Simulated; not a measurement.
# CH6N2Si: single points with varied inputs, part 2 of 2

Gaussian basis; the settings change from run to run. Earlier steps stand in the parts before.

**7. B3LYP5/def2-TZVP**

Set apart from the defaults: unrestricted orbitals, atoms shaken by 0.03 Å.

in.yaml reads:

```yaml
crystal:
  periodic: [false, false, false]
  atoms:
    - {symbol: N, position_ang: [-0.927131, 1.522714, -1.097709]}
    - {symbol: C, position_ang: [-0.262090, 0.426547, -0.671132]}
    - {symbol: N, position_ang: [-0.087204, 0.175214, 0.584256]}
    - {symbol: Si, position_ang: [0.713868, -1.126699, 1.208562]}
    - {symbol: H, position_ang: [-1.088966, 1.690728, -2.078947]}
    - {symbol: H, position_ang: [-1.191606, 2.232754, -0.474752]}
    - {symbol: H, position_ang: [0.059552, -0.208535, -1.430420]}
    - {symbol: H, position_ang: [1.184628, -2.079205, 0.100155]}
    - {symbol: H, position_ang: [-0.214581, -1.876708, 2.132324]}
    - {symbol: H, position_ang: [1.970226, -0.703604, 1.964153]}
basis:
  gaussian: {orbitals: def2-TZVP}
magnetization: {spin_polarized: true, initial_magnetization: 0}
hamiltonian: {xc: {name: B3LYP5}}
output: {forces: true}
```

Command:

```sh
$ dft run in.yaml --threads 2 --pin off --events-out ev --progress --plain --max-ram 4352MiB
```

The program printed, cut to the lines that bear on the results:

```text
Functional definition: B3LYP5
  name "B3LYP5"
  cite "Stephens, Devlin, Chabalowski & Frisch, J. Phys. Chem. 98, 11623 (1994) doi:10.1021/j100096a001"
  cite "Becke, Phys. Rev. A 38, 3098 (1988) doi:10.1103/PhysRevA.38.3098"
  cite "Lee, Yang & Parr, Phys. Rev. B 37, 785 (1988) doi:10.1103/PhysRevB.37.785"
  cite "Vosko, Wilk & Nusair, Can. J. Phys. 58, 1200 (1980) doi:10.1139/p80-159"
[...]
1015 factors; their error is unknown
[...]
mean field -11991.04926597 eV, -440.6629326994 hartree, gradient 4.0e-5 eV, S^2 0.000000; 0 other end points of the search recorded, 0 dependent functions left out
[...]
reference -11991.04953144 eV, -440.6629424552 hartree; 20, 20 occupied and 146, 146 virtual orbitals, 1015 factors
Total energy: -11991.04953144 eV, -440.6629424552 hartree
Atom 0 at    -0.927131     1.522714    -1.097709 Å, force     0.296829    -0.647613    -1.415010 eV/Å
Atom 1 at    -0.262090     0.426547    -0.671132 Å, force    -0.775265     1.082275     2.997844 eV/Å
Atom 2 at    -0.087204     0.175214     0.584256 Å, force    -0.880138     1.829518    -1.934060 eV/Å
Atom 3 at     0.713868    -1.126699     1.208562 Å, force     1.356905    -1.933880     0.769870 eV/Å
Atom 4 at    -1.088966     1.690728    -2.078947 Å, force     0.135435    -0.101289     0.142350 eV/Å
Atom 5 at    -1.191606     2.232754    -0.474752 Å, force    -0.349411     0.742550     1.004378 eV/Å
Atom 6 at     0.059552    -0.208535    -1.430420 Å, force     0.615315    -1.206841    -1.607894 eV/Å
Atom 7 at     1.184628    -2.079205     0.100155 Å, force    -0.179054     0.259892     0.452396 eV/Å
Atom 8 at    -0.214581    -1.876708     2.132324 Å, force     0.378711     0.159120    -0.188357 eV/Å
Atom 9 at     1.970226    -0.703604     1.964153 Å, force    -0.599327    -0.183733    -0.221517 eV/Å
Dipole moment:    -0.249201     0.433465    -0.674519 e Å
```

Run time: 2.6 s. Hardware: 2 threads of Intel Xeon 6975P-C, shared host.

Largest force 3.280 eV/Å, dipole 4.03 D, ⟨S²⟩ 0.000.

**8. B3LYP5/def2-SVP**

This run has atoms shaken by 0.15 Å, relativity set to none, the search for lower states set to full.

in.yaml reads:

```yaml
crystal:
  periodic: [false, false, false]
  atoms:
    - {symbol: N, position_ang: [-0.610189, 1.801478, -0.946307]}
    - {symbol: C, position_ang: [-0.321236, 0.325722, -0.592477]}
    - {symbol: N, position_ang: [0.223659, -0.156716, 0.629680]}
    - {symbol: Si, position_ang: [0.452583, -1.113761, 1.162138]}
    - {symbol: H, position_ang: [-1.008279, 1.808254, -1.837301]}
    - {symbol: H, position_ang: [-0.940167, 2.435273, -0.788766]}
    - {symbol: H, position_ang: [0.316180, -0.362125, -1.746850]}
    - {symbol: H, position_ang: [1.140207, -2.080427, 0.171672]}
    - {symbol: H, position_ang: [-0.117339, -1.819266, 1.873422]}
    - {symbol: H, position_ang: [1.629772, -0.830290, 1.815875]}
basis:
  gaussian: {orbitals: def2-SVP}
hamiltonian: {xc: {name: B3LYP5}, pseudopotentials: {relativity: none}}
scf: {lower_state_search: full}
output: {forces: true}
```

Same command.

The program printed, cut to the lines that bear on the results:

```text
Functional definition: B3LYP5
  name "B3LYP5"
  cite "Stephens, Devlin, Chabalowski & Frisch, J. Phys. Chem. 98, 11623 (1994) doi:10.1021/j100096a001"
  cite "Becke, Phys. Rev. A 38, 3098 (1988) doi:10.1103/PhysRevA.38.3098"
  cite "Lee, Yang & Parr, Phys. Rev. B 37, 785 (1988) doi:10.1103/PhysRevB.37.785"
  cite "Vosko, Wilk & Nusair, Can. J. Phys. 58, 1200 (1980) doi:10.1139/p80-159"
[...]
909 factors; integrals over basis functions are off by at most 1.0e-3 eV
[...]
mean field -11957.13606987 eV, -439.4166457299 hartree, gradient 8.1e-5 eV, S^2 0.000000; 0 other end points of the search recorded, 0 dependent functions left out
[...]
reference -11957.13632613 eV, -439.4166551472 hartree; 20, 20 occupied and 70, 70 virtual orbitals, 909 factors
Total energy: -11957.13632613 eV, -439.4166551472 hartree
Atom 0 at    -0.610189     1.801478    -0.946307 Å, force    16.090675   -34.575099    -8.331693 eV/Å
Atom 1 at    -0.321236     0.325722    -0.592477 Å, force     5.248427     2.461585     2.132803 eV/Å
Atom 2 at     0.223659    -0.156716     0.629680 Å, force   -24.976026    79.594506   -49.549603 eV/Å
Atom 3 at     0.452583    -1.113761     1.162138 Å, force    25.686516   -69.905970    33.469294 eV/Å
Atom 4 at    -1.008279     1.808254    -1.837301 Å, force    -0.061267    -1.251816    -3.186556 eV/Å
Atom 5 at    -0.940167     2.435273    -0.788766 Å, force   -15.273775    30.006354    11.806921 eV/Å
Atom 6 at     0.316180    -0.362125    -1.746850 Å, force    -2.417044     1.964513     3.227759 eV/Å
Atom 7 at     1.140207    -2.080427     0.171672 Å, force    -0.128134    -0.947674    -0.239545 eV/Å
Atom 8 at    -0.117339    -1.819266     1.873422 Å, force    -7.238919    -7.652048     8.330378 eV/Å
Atom 9 at     1.629772    -0.830290     1.815875 Å, force     3.069546     0.305649     2.340241 eV/Å
Dipole moment:    -0.731155     0.791075    -0.606943 e Å
```

Run time: 1.4 s. Hardware: 2 threads of Intel Xeon 6975P-C, shared host.

Largest force 97.027 eV/Å, dipole 5.94 D.

**9. B3LYP5/def2-mTZVP**

This run has density fitting with cc-pVTZ-jkfit, relativity set to none.

in.yaml reads:

```yaml
crystal:
  periodic: [false, false, false]
  atoms:
    - {symbol: N, position_ang: [-0.904385, 1.545743, -1.131544]}
    - {symbol: C, position_ang: [-0.275095, 0.444580, -0.670813]}
    - {symbol: N, position_ang: [-0.082113, 0.217071, 0.561368]}
    - {symbol: Si, position_ang: [0.714353, -1.170794, 1.178320]}
    - {symbol: H, position_ang: [-1.045678, 1.694199, -2.112303]}
    - {symbol: H, position_ang: [-1.244714, 2.224870, -0.472720]}
    - {symbol: H, position_ang: [0.047600, -0.224982, -1.484263]}
    - {symbol: H, position_ang: [1.158865, -2.097685, 0.087627]}
    - {symbol: H, position_ang: [-0.196742, -1.919295, 2.084568]}
    - {symbol: H, position_ang: [1.910909, -0.764805, 1.962660]}
basis:
  gaussian: {orbitals: def2-mTZVP, fitting: {mean_field: cc-pVTZ-jkfit}}
hamiltonian: {xc: {name: B3LYP5}, pseudopotentials: {relativity: none}}
```

Launched as before.

The program printed, cut to the lines that bear on the results:

```text
Functional definition: B3LYP5
  name "B3LYP5"
  cite "Stephens, Devlin, Chabalowski & Frisch, J. Phys. Chem. 98, 11623 (1994) doi:10.1021/j100096a001"
  cite "Becke, Phys. Rev. A 38, 3098 (1988) doi:10.1103/PhysRevA.38.3098"
  cite "Lee, Yang & Parr, Phys. Rev. B 37, 785 (1988) doi:10.1103/PhysRevB.37.785"
  cite "Vosko, Wilk & Nusair, Can. J. Phys. 58, 1200 (1980) doi:10.1139/p80-159"
[...]
538 factors; integrals over basis functions are off by at most 1.7e-1 eV
[...]
mean field -11990.48113897 eV, -440.6420544173 hartree, gradient 3.1e-5 eV, S^2 0.000000; 0 other end points of the search recorded, 0 dependent functions left out
reference -11990.48140038 eV, -440.6420640237 hartree; 20, 20 occupied and 77, 77 virtual orbitals, 538 factors
Total energy: -11990.48140038 eV, -440.6420640237 hartree
```

Run time: 0.6 s. Hardware: 2 threads of Intel Xeon 6975P-C, shared host.

**10. PBEsol/aug-cc-pVTZ**

Options: D3(BJ) with three-body dispersion.

in.yaml, as its differences from that of step 9:

```diff
@@ -14,3 +14,3 @@
 basis:
-  gaussian: {orbitals: def2-mTZVP, fitting: {mean_field: cc-pVTZ-jkfit}}
-hamiltonian: {xc: {name: B3LYP5}, pseudopotentials: {relativity: none}}
+  gaussian: {orbitals: aug-cc-pVTZ}
+hamiltonian: {xc: {name: PBEsol}, dispersion: d3bjatm}
```

Launched as before.

The program printed:

```text
Functional definition: PBEsol
  name "PBEsol"
  cite "Perdew et al., Phys. Rev. Lett. 100, 136406 (2008) doi:10.1103/PhysRevLett.100.136406"
  cite "Perdew, Burke & Ernzerhof, Phys. Rev. Lett. 77, 3865 (1996) doi:10.1103/PhysRevLett.77.3865"
  parent pbesol
  exchange = pbesol_x
  correlation = pbesol_c
1325 factors; their error is unknown
mean field evaluation 1: about -11941.1222 eV, gradient 8.1e1 eV
mean field evaluation 2: about -11860.3351 eV, gradient 1.7e2 eV
mean field evaluation 4: about -11952.9250 eV, gradient 2.8e1 eV
mean field evaluation 8: about -11954.5078 eV, gradient 1.3e-1 eV
mean field evaluation 16: about -11954.4728 eV, gradient 1.0e-4 eV
mean field -11954.47277856 eV, -439.3187715792 hartree, gradient 3.4e-5 eV, S^2 0.000000; 0 other end points of the search recorded, 0 dependent functions left out
reference -11954.47285774 eV, -439.3187744892 hartree; 20, 20 occupied and 306, 306 virtual orbitals, 1325 factors
Total energy: -11954.54354655 eV, -439.3213722550 hartree
```

Run time: 3 s. Hardware: 2 threads of Intel Xeon 6975P-C, shared host.

**11. All runs side by side**

| level | charge | multiplicity | geometry | functions | energy (eV) | time |
| --- | --- | --- | --- | --- | --- | --- |
| BLYP/6-31++G** | 0 | 1 | relaxed | 116 | -11991.138 | 1.2 s |
| HF/def2-SVPD | 0 | 1 | relaxed, point charge | 132 | -11946.204 | 0.35 s |
| r2SCAN/6-31++G** | 0 | 1 | shaken | 116 | -11983.257 | 3 s |
| SPW92/def2-TZVPP | 0 | 1 | relaxed | 219 | -11928.077 | 0.8 s |
| BHLYP/6-31++G** | -1 | 2 | shaken | 116 | -11987.939 | 3.4 s |
| B3LYP5/def2-TZVP | 0 | 1 | shaken | 166 | -11991.050 | 2.6 s |
| B3LYP5/def2-SVP | 0 | 1 | shaken | 90 | -11957.136 | 1.4 s |
| B3LYP5/def2-mTZVP | 0 | 1 | relaxed | 97 | -11990.481 | 0.6 s |
| PBEsol/aug-cc-pVTZ | 0 | 1 | relaxed | 326 | -11954.544 | 3 s |

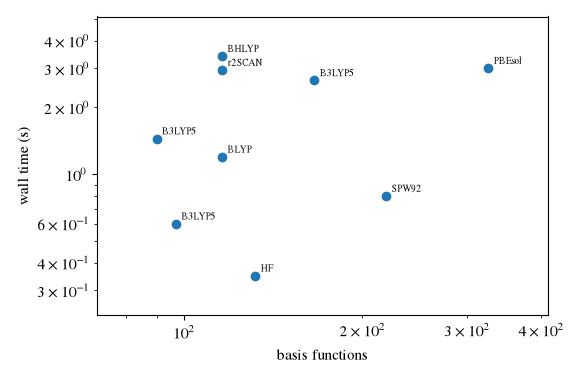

Wall time against the number of basis functions (shared host).

**12. Outcome**

The summary covers parts 1 to 2.

| quantity | value |
| --- | --- |
| runs | 9 |
| quickest | HF/def2-SVPD, 0.35 s |
| slowest | BHLYP/6-31++G**, 3.4 s |
| spread of total energies, same state and geometry | 63.1 eV |

What this shows: BHLYP/6-31++G** took 10 times as long as HF/def2-SVPD. The jobs differ in tasks and options as well as level. Total energies at one charge and spin differ by 63 eV between levels, so only differences within one level mean anything. At the PBE0-D4/def2-TZVP geometry and in the same state, runs without warnings or point charges leave forces up to 1.20 eV/Å (BLYP/6-31++G**), against 97.0 eV/Å where the atoms were moved.
